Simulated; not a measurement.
# LaSc2F: a trial structure relaxed

Where does this trial cell of LaSc2F go when cell and atoms are let free?

Computed with an electronic-structure code (DFT PBE, scalar-relativistic, plane waves, PAW, unless a step's input says otherwise).

## 1. The starting structure

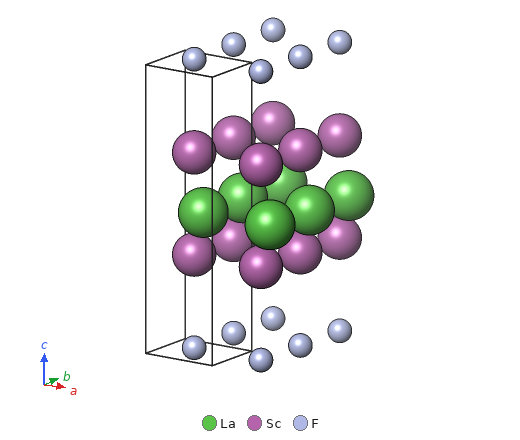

Start, viewed slightly off an axis; lanthanum green, scandium pink, fluorine light blue. 2×3×1 cells are drawn. Atoms on the faces are drawn again on the opposite ones.

Structure file:

```cif
data_structure
_symmetry_space_group_name_H-M 'P-6m2'
_symmetry_Int_Tables_number 187
_cell_length_a 3.2003
_cell_length_b 3.2003
_cell_length_c 8.6941
_cell_angle_alpha 90.000
_cell_angle_beta 90.000
_cell_angle_gamma 120.000
_cell_volume 77.12
loop_
_atom_site_label
_atom_site_type_symbol
_atom_site_symmetry_multiplicity
_atom_site_Wyckoff_symbol
_atom_site_fract_x
_atom_site_fract_y
_atom_site_fract_z
_atom_site_occupancy
La1 La 1 f 0.66667 0.33333 0.50000 1
Sc1 Sc 2 h 0.33333 0.66667 0.67708 1
F1 F 1 c 0.33333 0.66667 0.00000 1
```

Recipe of the guess: species swapped into a database cell of TaInSe2 (P-6m2, No. 187), with La on the Ta sites, F on the In sites and Sc on the Se sites. Its size is a rough estimate.

## 2. Probe: one point on a coarse mesh

input.yaml reads:

```yaml
crystal:
  lattice:
    - [3.20032752, 0.0, 0.0]
    - [-1.60016376, 2.77156493, 0.0]
    - [0.0, 0.0, 8.69413194]
  atoms:
    - { symbol: La, position: [0.66666667, 0.33333333, 0.5] }
    - { symbol: Sc, position: [0.33333333, 0.66666667, 0.67707682] }
    - { symbol: Sc, position: [0.33333333, 0.66666667, 0.32292318] }
    - { symbol: F, position: [0.33333333, 0.66666667, 0.0] }
basis:
  ecutwfc: 420
kpoints:
  mp_grid: { grid: [6, 6, 2] }
hamiltonian:
  xc: pbe
scf:
  occupations: { method: gaussian, width: 0.1 }
  lower_state_search: "off"
output:
  forces: true
  stress: true
  eigenvalues: true
```

Started as:

```
> dft run input.yaml --threads 1 --pin off --max-ram 2560MiB --backend cpu --events-out ev --progress --plain --runs-dir out
```

What it wrote, cut to the lines that bear on the results:

```text
Warning: RAYON_NUM_THREADS=1 ignored (pool sized by the plan → 1); use --threads N
[...]
Pseudopotentials: kind: paw
Pseudopotential: La, paw, valence charge 11, recommended cutoff 420 eV (normal), La.paw
Pseudopotential: Sc, paw, valence charge 11, recommended cutoff 420 eV (normal), Sc.paw
Pseudopotential: F, paw, valence charge 7, recommended cutoff 420 eV (normal), F.paw
Functional definition: PBE
[...]
Crystal: 4 atoms, lattice volume = 77.116 Å³
Basis set: ecut = 420 eV, 1541 PW (Γ), exchange–correlation on 48×48×120 points (8 copies of the dense FFT grid, shifted against one another)
Bands: 24, of which v1, the nominal top of the filled ones, is band 20 counted from 1 (19 counted from 0)
Symmetry: 12 space group operations
[...]
SCF converged after 10 iterations
Free energy (F): -11322.092400 eV
[...]
E sigma→0 (E₀):  -11322.080336 eV
Entropy (-TS):   -0.024129 eV (-6.032 meV/atom)
Fermi energy:    10.511280 eV
[...]
--- Forces (eV/Å), atoms counted from 1 ---
  atom   1  La    -0.00000000     0.00000000     0.00000000
  atom   2  Sc    -0.00000000     0.00000000     6.43244078
  atom   3  Sc     0.00000000     0.00000000    -6.43244078
  atom   4  F      0.00000000    -0.00000000     0.00000000
[...]
--- Stress (GPa, compression-positive) ---
       41.557087       0.000000       0.000000
       -0.000000      41.557087       0.000000
        0.000000       0.000000       7.865131
  P = ⅓ Tr σ = 30.3264 GPa (303.264 kbar)
--- Band table (eV; the first three rows and the last of 14) ---
[... band rows left out ...]
[...]
```

It took 3.6 s on 1 thread of Arm Neoverse V1, shared host; peak memory 0.32 GiB.

The probe gives pressure 30.3 GPa, largest force 6.43 eV/Å, gap on this mesh none (metal). A cheap, loose relaxation comes first.

(Continued in part 2 of 3.)
